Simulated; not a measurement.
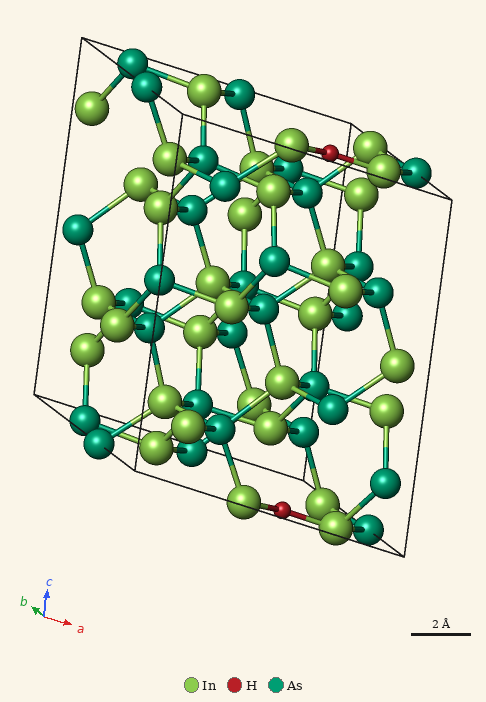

**Figure 1.** The structure (ball-and-stick view of the cell of the calculation, seen slightly off an axis). An atom can appear more than once, as a periodic image. Near neighbours in the periodic cell (some may lie outside the picture): In has 3 As at 2.61 to 2.71 Å and 1 H at 2.00 to 2.05 Å; In has 4 As at 2.62 to 2.70 Å; In has 3 As at 2.62 to 2.63 Å; H has 2 In at 2.00 to 2.05 Å; As has 4 In at 2.61 to 2.71 Å.

# Single-point calculation, with input and output: In24As23H (part 1 of 2)

System: In24As23H (defect cell, 48 atoms in the cell).
Method: DFT PBE, scalar-relativistic, plane waves, PAW, spin-polarised.

The structure derives from a Materials Project entry.

### Input file
```yaml
crystal:
  lattice:
    - [-6.4671, 3.733782, 7.088786]
    - [6.4671, -3.733782, 7.088786]
    - [6.4671, 11.201345, -7.088785]
  atoms:
    - { symbol: In, position: [0.4349813328, 0.081040893, 0.0001840925], spin: 0.2 }
    - { symbol: In, position: [0.9170508704, 0.5881604354, 9.98953e-05] }
    - { symbol: In, position: [0.7569290478, 0.9204386265, 0.1708299488] }
    - { symbol: In, position: [0.2375509746, 0.4129342927, 0.1623665596] }
    - { symbol: In, position: [0.088264196, 0.751187769, 0.3325365103] }
    - { symbol: In, position: [0.5813942352, 0.2504758433, 0.3344645775] }
    - { symbol: In, position: [0.4197408838, 0.5856246466, 0.5027057837] }
    - { symbol: In, position: [0.917204586, 0.0830414582, 0.4977182807] }
    - { symbol: In, position: [0.7558005273, 0.418664853, 0.6676480113] }
    - { symbol: In, position: [0.2470839133, 0.9162152459, 0.6657921065] }
    - { symbol: In, position: [0.0755387534, 0.2508863379, 0.838037218] }
    - { symbol: In, position: [0.5861433267, 0.7495940938, 0.8295910713] }
    - { symbol: In, position: [0.8066584863, 0.1608326233, -7.87551e-05], spin: 0.2 }
    - { symbol: In, position: [0.3323162719, 0.673526494, 5.91361e-05] }
    - { symbol: In, position: [0.1718459335, 0.0070804232, 0.1638087385] }
    - { symbol: In, position: [0.6647249176, 0.5100020172, 0.1707828081], spin: 0.2 }
    - { symbol: In, position: [0.4962806223, 0.8324681693, 0.3303831969] }
    - { symbol: In, position: [0.0024927396, 0.3398935394, 0.3361468315] }
    - { symbol: In, position: [0.8319243936, 0.669834158, 0.4972418844] }
    - { symbol: In, position: [0.3347527202, 0.1728555139, 0.5030709203] }
    - { symbol: In, position: [0.1660572563, 0.5021824861, 0.6698775556] }
    - { symbol: In, position: [0.6664240129, 0.0037924867, 0.6640484317] }
    - { symbol: In, position: [0.4944767464, 0.3390489286, 0.8298709219], spin: 0.2 }
    - { symbol: In, position: [0.0082585532, 0.8435061274, 0.8364568768] }
    - { symbol: H, position: [0.6138688248, 0.1771310526, -3.86269e-05], spin: 0.2 }
    - { symbol: As, position: [0.1046664518, 0.7748999925, 0.0001021608] }
    - { symbol: As, position: [0.9416486447, 0.1101530149, 0.1686077376] }
    - { symbol: As, position: [0.4282904624, 0.5980635728, 0.1600952234] }
    - { symbol: As, position: [0.2714851037, 0.9437260128, 0.3325383126] }
    - { symbol: As, position: [0.7686292593, 0.4342048204, 0.3297426069] }
    - { symbol: As, position: [0.6041316719, 0.7719733163, 0.4987426844] }
    - { symbol: As, position: [0.1053912796, 0.2733661955, 0.501496525] }
    - { symbol: As, position: [0.9391121966, 0.6113333631, 0.6678097489] }
    - { symbol: As, position: [0.4390480745, 0.1046301208, 0.6705158392] }
    - { symbol: As, position: [0.268589941, 0.438001735, 0.8401263736] }
    - { symbol: As, position: [0.7729961641, 0.9413581901, 0.8314807727] }
    - { symbol: As, position: [-0.0014786849, 0.3515963422, 0.0001478] }
    - { symbol: As, position: [0.5299397393, 0.8506234539, 0.0002273852] }
    - { symbol: As, position: [0.360117691, 0.1943192302, 0.1616827929] }
    - { symbol: As, position: [0.8540667058, 0.6875836906, 0.1671317064] }
    - { symbol: As, position: [0.6844431149, 0.0217221577, 0.3326807804] }
    - { symbol: As, position: [0.1906333082, 0.5234851103, 0.3350192859] }
    - { symbol: As, position: [0.0202054262, 0.8547441465, 0.497292936] }
    - { symbol: As, position: [0.5229680187, 0.3576154885, 0.5029379424] }
    - { symbol: As, position: [0.3519060903, 0.6892511687, 0.667688027] }
    - { symbol: As, position: [0.8558541822, 0.1886323013, 0.6654151622] }
    - { symbol: As, position: [0.6870119655, 0.5203859717, 0.8330740919] }
    - { symbol: As, position: [0.1987609433, 0.0328875686, 0.838630504] }
magnetization:
  spin_polarized: true
basis:
  ecutwfc: 420
  fft_grid_basis: typed
kpoints:
  mp_grid: { grid: [1, 1, 1] }
hamiltonian:
  xc: pbe
  pseudopotentials: { kind: paw }
scf:
  occupations: { method: gaussian, width: 0.05 }
output:
  forces: true
  stress: false
  eigenvalues: true
  bader: true
  write_density: true
  volumetric_format: npy
  populations: true
```

Command:
```bash
dft run input.yaml --threads 8 --pin off --max-ram 16384MiB --backend cpu --events-out ev --progress --plain --runs-dir out
```

### Output
```
Engine: dft, x86_64-unknown-linux-gnu
Pseudopotentials: kind: paw
Pseudopotential: In, paw, valence charge 13, recommended cutoff 420 eV (normal), In.paw
Pseudopotential: H, paw, valence charge 1, recommended cutoff 420 eV (normal), H.paw
Pseudopotential: As, paw, valence charge 15, recommended cutoff 420 eV (normal), As.paw
Functional definition: PBE
  parameter kappa = 0.804
  parameter beta = 0.06672455060314922
  exchange = pbe_x(kappa = kappa, mu = beta*pi^2/3)
  correlation = pbe_c(beta = beta)
Crystal: 48 atoms, lattice volume = 1369.369 Å³
Basis set: ecut = 420 eV, 26801 PW (Γ), exchange–correlation on 144×144×200 points (8 copies of the dense FFT grid, shifted against one another)
Bands: 396, of which v1, the nominal top of the filled ones, is band 329 counted from 1 (328 counted from 0)
Symmetry: 1 space group operations
Space group: P1 (ITA 1), of the structure as read, at distance tolerance 1.1e-4 Å
Magnetic group: BNS 1.1 (UNI 1), of the structure as read, at distance tolerance 1.1e-4 Å
k-points: 1
Non-local potential: In, projectors of the file, l = 0: 2, l = 1: 2, l = 2: 2, l = 3: 2
Non-local potential: H, projectors of the file, l = 0: 2, l = 1: 1
Non-local potential: As, projectors of the file, l = 0: 2, l = 1: 2, l = 2: 3, l = 3: 1
PAW form: soft (Blöchl's): semilocal exchange-correlation on the pseudo side does not see the compensation charge
PAW one-centre angular grid: In, 590 points (default); XC on 64 Gauss nodes
PAW one-centre angular grid: H, 110 points (default); XC on 64 Gauss nodes
PAW one-centre angular grid: As, 590 points (default); XC on 64 Gauss nodes
Initial density: superposition of atomic densities (chi_scale 0.1, normalization cell)
Starting moments: Σ|m| = 1 μB on 5 of 48 sites
Initial wavefunctions: pseudopotential atomic-orbital guess
Functional: x = pbe(κ = 0.804, μ = 0.2195149727645171), c = pbe(β = 0.06672455060314922)
SCF iter   1: F=—  HF=-246070.456581 eV  |F-HF|=—  |Δ(HF+E_count)|=         —  Δρ=1.61e-2 (↑1.61e-2 ↓1.60e-2)  dr2=2.47e1  dr2_m=1.04e-1  M=0.000 μB ∫|m|=0.138 μB  β_m=0.30  ethr=3.10e-3  ⟨swp⟩=6.0  Hψ=3098  notcnv=0  defer=3
preconditioner: auto → Resta (q_TF=auto, 2.415 Å⁻¹)  ε∞=3.4  [insulator: Δε(μ)=0.881 eV  Ē_g=13.342 eV  σ=0.050 eV  W_gap=1.00  n_scr=316 (ndim 8)  ℏωp=20.8 eV  f_vac=0.030  D(μ)=0.00/eV (n_scr^D=0)  ε∞_Penn≈3.4]
spin=Collinear: Resta preconditioning applied to the charge; magnetization (m = ρ↑ − ρ↓) channel mixes plain (no charge-response kernel on spin).
SCF iter   2: F=—  HF=-246066.164839 eV  |F-HF|=—  |Δ(HF+E_count)|=    4.29e0  Δρ=1.14e-2 (↑1.12e-2 ↓1.14e-2)  dr2=1.00e1  dr2_m=5.29e-2  M=0.000 μB ∫|m|=0.109 μB  β_m=0.30  ethr=3.10e-3  ⟨swp⟩=2.0  Hψ=930  notcnv=0  defer=116
SCF iter   3: F=—  HF=-246064.043335 eV  |F-HF|=—  |Δ(HF+E_count)|=    2.12e0  Δρ=4.79e-3 (↑4.26e-3 ↓4.79e-3)  dr2=9.54e-1  dr2_m=2.72e-2  M=0.000 μB ∫|m|=0.090 μB  β_m=0.30  ethr=1.52e-3  ⟨swp⟩=3.0  Hψ=898  notcnv=0  defer=116
SCF iter   4: F=—  HF=-246064.029155 eV  |F-HF|=—  |Δ(HF+E_count)|=   1.42e-2  Δρ=1.82e-3 (↑1.82e-3 ↓1.43e-3)  dr2=2.26e-1  dr2_m=1.41e-2  M=0.000 μB ∫|m|=0.067 μB  β_m=0.30  ethr=1.45e-4  ⟨swp⟩=3.0  Hψ=1590  notcnv=0  defer=116
SCF iter   5: F=—  HF=-246064.020803 eV  |F-HF|=—  |Δ(HF+E_count)|=   8.35e-3  Δρ=1.26e-3 (↑1.26e-3 ↓1.13e-3)  dr2=5.78e-2  dr2_m=7.26e-3  M=0.000 μB ∫|m|=0.053 μB  β_m=0.30  ethr=3.43e-5  ⟨swp⟩=2.0  Hψ=818  notcnv=0  defer=116
SCF iter   6: F=—  HF=-246064.045482 eV  |F-HF|=—  |Δ(HF+E_count)|=   2.47e-2  Δρ=7.80e-4 (↑7.80e-4 ↓6.34e-4)  dr2=1.05e-2  dr2_m=3.76e-3  M=0.000 μB ∫|m|=0.041 μB  β_m=0.30  ethr=8.79e-6  ⟨swp⟩=2.0  Hψ=862  notcnv=0  defer=116
SCF iter   7: F=—  HF=-246064.057640 eV  |F-HF|=—  |Δ(HF+E_count)|=   1.22e-2  Δρ=4.62e-4 (↑4.12e-4 ↓4.62e-4)  dr2=1.73e-3  dr2_m=1.96e-3  M=0.000 μB ∫|m|=0.033 μB  β_m=0.30  ethr=1.59e-6  ⟨swp⟩=2.0  Hψ=1334  notcnv=0  defer=116
Mixer restart at iter 7: flushing history
spin-set hold released at iteration 7 (site moments contracting): the magnetisation degrees of freedom join the quasi-Newton model from the next iteration; the mixer history was flushed
SCF iter   8: F=—  HF=-246064.058578 eV  |F-HF|=—  |Δ(HF+E_count)|=   9.38e-4  Δρ=3.32e-4 (↑3.04e-4 ↓3.32e-4)  dr2=9.43e-4  dr2_m=1.03e-3  M=0.000 μB ∫|m|=0.026 μB  β_m=0.62  ethr=2.62e-7  ⟨swp⟩=2.0  Hψ=1272  notcnv=0  defer=116
SCF iter   9: F=—  HF=-246064.060560 eV  |F-HF|=—  |Δ(HF+E_count)|=   1.98e-3  Δρ=6.49e-5 (↑5.60e-5 ↓6.49e-5)  dr2=1.69e-4  dr2_m=2.82e-5  M=0.000 μB ∫|m|=0.008 μB  β_m=0.64  ethr=1.43e-7  ⟨swp⟩=3.0  Hψ=1106  notcnv=0  defer=116
SCF iter  10: F=—  HF=-246064.060847 eV  |F-HF|=—  |Δ(HF+E_count)|=   2.87e-4  Δρ=2.30e-5 (↑2.30e-5 ↓2.22e-5)  dr2=3.55e-5  dr2_m=2.80e-6  M=0.000 μB ∫|m|=0.003 μB  β_m=0.82  ethr=2.57e-8  ⟨swp⟩=2.0  Hψ=1334  notcnv=0  defer=116
SCF iter  11: F=—  HF=-246064.061420 eV  |F-HF|=—  |Δ(HF+E_count)|=   5.73e-4  Δρ=8.03e-6 (↑8.03e-6 ↓7.58e-6)  dr2=1.80e-5  dr2_m=8.29e-8  M=0.000 μB ∫|m|=0.001 μB  β_m=0.76  ethr=5.39e-9  ⟨swp⟩=2.0  Hψ=1390  notcnv=0  defer=116
SCF iter  12: F=—  HF=-246064.061428 eV  |F-HF|=—  |Δ(HF+E_count)|=   7.91e-6  Δρ=3.47e-6 (↑3.47e-6 ↓3.30e-6)  dr2=7.33e-7  dr2_m=7.40e-8  M=0.000 μB ∫|m|=0.000 μB  β_m=0.81  ethr=2.74e-9  ⟨swp⟩=2.0  Hψ=1334  notcnv=0  defer=116
SCF iter  13: F=—  HF=-246064.061429 eV  |F-HF|=—  |Δ(HF+E_count)|=   7.95e-7  Δρ=1.49e-6 (↑1.42e-6 ↓1.49e-6)  dr2=8.32e-8  dr2_m=1.83e-8  M=0.000 μB ∫|m|=0.000 μB  β_m=0.81  ethr=1.52e-11  ⟨swp⟩=10.0  Hψ=4718  notcnv=0
SCF iter  14: F=—  HF=-246064.061429 eV  |F-HF|=—  |Δ(HF+E_count)|=   5.92e-8  Δρ=5.53e-7 (↑5.27e-7 ↓5.53e-7)  dr2=1.63e-8  dr2_m=2.67e-9  M=0.000 μB ∫|m|=0.000 μB  β_m=0.77  ethr=1.27e-11  ⟨swp⟩=3.0  Hψ=2109  notcnv=0
SCF iter  15: F=-246064.061429 eV  HF=-246064.061429 eV  |F-HF|=8.15e-10  |Δ(HF+E_count)|=   4.13e-9  Δρ=1.69e-7 (↑1.61e-7 ↓1.69e-7)  dr2=7.44e-10  dr2_m=2.50e-10  M=0.000 μB ∫|m|=0.000 μB  ethr=2.47e-12  ⟨swp⟩=3.0  Hψ=2066  notcnv=0
SCF 1 converged in 15 iterations: F = -246064.061429 eV  dr2 = 7.44e-10
  greatest PAW one-centre occupation: 0.999 electrons in one spin orbital (limit 2), on the As atom at site 27 (counted from 0), in its partial waves of l = 2
```

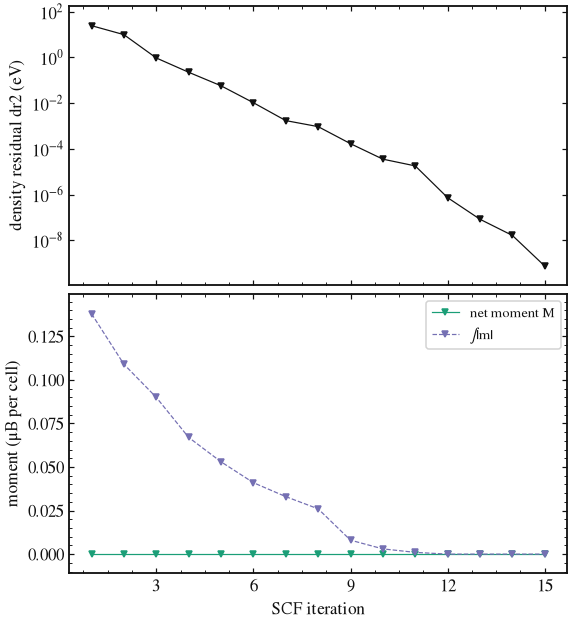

**Figure 2.** Convergence of the self-consistent field: density residual dr2 and magnetic moment against the SCF iteration. The residual falls at every step. The net moment stays at 0.0 μB per cell, and ∫|m| falls to zero.

```
WARN: the starting moments were not kept: the SCF closed with an absolute magnetisation of 4.4e-5 μB, where they sum to 1 μB in size (5 sites). That is at most 0.1 of that sum. Measured as dr2_m measures the in/out step, that magnetisation stands 5.9e-11 eV from none, at or under the dr2_threshold of 1.0e-7 eV: it is no larger than a step whose dr2_m would equal this threshold. The system may hold no moment; this SCF shows only that its start led to no more than that. To try another start: raise the starting moments (crystal.atoms[].spin, magnetization.per_species, magnetization.initial_magnetization, or on a non-collinear deck that types none of these the spinor_matrix: blocks that start its atoms; where the total moment is fixed, keep their sum and leave initial_magnetization as it is; typed ones take the place of any that the run laid by itself, positive ones on a crystal's lanthanoids without a Hubbard term where scf.initial_density.shell_occupations: [] is typed) or, if the notice of its spin-set hold's release reads "site moments contracting" or "site moments show no strong build", lengthen the hold (scf.mixing.spin_hold: { on: { confirm: 4 } }). Each may lead to a state that holds a moment. A second SCF, from the converged charge density, with the starting moments and any scf.initial_density.shell_occupations laid on it anew, would have followed, and was not run: the deck does not ask for one (magnetization.retry_lost_moments is false, the default). To let it run, set magnetization.retry_lost_moments: true and run the deck again, where that key's refused combinations let it; where memory then withholds it, that run's warning says so.
SCF converged after 15 iterations
Magnetization: 0.0000 μB (329.0000 up, 329.0000 down)
Absolute magnetization: 0.0000 μB (∫|ρ↑−ρ↓|, with the PAW one-centre terms)
Spin contamination: 0.0000 ħ² per cell (⟨S²⟩ above its minimum at these occupations)
Per-site moments (μB) at R_I (Å): [(8.71450827143787e-9, 0.844170886505569), (1.0477117257062998e-7, 1.079603159678074), (5.491277841281954e-8, 1.087514197155386), (2.1798837917226647e-8, 1.0873384371680415), (4.2713468039595426e-8, 1.0833429269995456), (8.915802240208941e-8, 1.0844502535589062), (9.066680727305714e-8, 1.083839252651094), (9.083446736506022e-8, 1.0838793127043802), (4.352628973745156e-8, 1.0832983033564056), (8.95639997488843e-8, 1.0845224996649914), (2.1589798215215156e-8, 1.0874575413987604), (5.418073352460787e-8, 1.0875324876528742), (-3.5637015119275915e-8, 0.8254008702961406), (-1.207785379982116e-8, 1.078724530023233), (-8.094815107668758e-8, 1.0856162105373044), (-5.45294849004905e-7, 1.0791113498560243), (-7.05935821643502e-8, 1.089106727131311), (-4.508869354770038e-9, 1.0838230228176458), (-5.4022560054973066e-8, 1.082220548697401), (-5.3862947224963484e-8, 1.0821732984212942), (-7.125979058417325e-8, 1.0892570666602794), (-4.916459688790437e-9, 1.083795859860718), (-5.542661275283228e-7, 1.0794328530285733), (-8.125727780349098e-8, 1.0855752980541298), (-4.586165469966214e-6, 0.8254008702961406), (8.626086955884589e-8, 1.078724530023233), (1.3233374035131815e-7, 1.0945246191896993), (3.215573774739823e-7, 1.0791113498560243), (2.8261807351212625e-7, 1.089106727131311), (3.984952671480477e-7, 1.0826383347043977), (8.519103739506731e-8, 1.082220548697401), (8.455841120879007e-8, 1.0821732984212942), (2.841151375953196e-7, 1.0892570666602794), (4.000049026573284e-7, 1.082802534461119), (3.212619785093019e-7, 1.0794328530285733), (1.3775885911736817e-7, 1.0938867052704995), (7.74813347579592e-7, 1.079603159678074), (-6.326698639869402e-8, 1.0777550969226628), (8.2601066008876e-8, 1.0873384371680415), (2.726839031832972e-7, 1.0843863887535736), (1.1059002790290682e-7, 1.0844502535589062), (2.3604575952677506e-8, 1.0833429269995456), (1.400035430526225e-7, 1.0838793127043802), (1.4010119404050128e-7, 1.083839252651094), (1.123436047734277e-7, 1.0845224996649914), (2.3672642375235928e-8, 1.0832983033564056), (2.7106722478394556e-7, 1.0845658846962016), (8.1911578384819e-8, 1.0874575413987604)]
Free energy (F): -246064.061429 eV
Harris-Foulkes:  -246064.061429 eV  (|F-HF|=8.15e-10)
Internal energy: -246064.061429 eV  (E = F + TS)
E sigma→0 (E₀):  -246064.061429 eV
Fermi energy:    7.454430 eV
--- Per-component energies (eV) ---
  E_band       = -7579.500046
  E_kinetic    = 8214.182701
  E_local      = -79087.684428  (includes V_loc(G=0)·N_el)
  E_nonlocal   = -6612.519404
  E_hartree    = 38033.368682
  E_xc         = -6994.196194
  E_vxc        = -4212.047452  (∫ρ·V_xc dr)
  E_paw        = -141930.280678  (= ΣΔE_a)
  E_vpaw       = -1948.167987  (= ΣTr[D̂ρ^β])
  E_aug_tail   = -0.000276  (compensation charges beyond the density's cutoff)
  E_ewald      = -57686.931834
  E_smearing   = -0.000000  (= −TS)
  E_closure    = 0.000000  (closes the sum)
  Σ components = -246064.061429   (vs F -246064.061429, Δ=0.00e0)
```

The run behind this (48 atoms in its input) took 2.2 min of wall time on 8 threads of Intel Xeon Platinum 8259CL (Skylake/Cascade Lake), with a peak memory of 3.2 GiB. The host was shared, so the time is rough. The program was a development build.
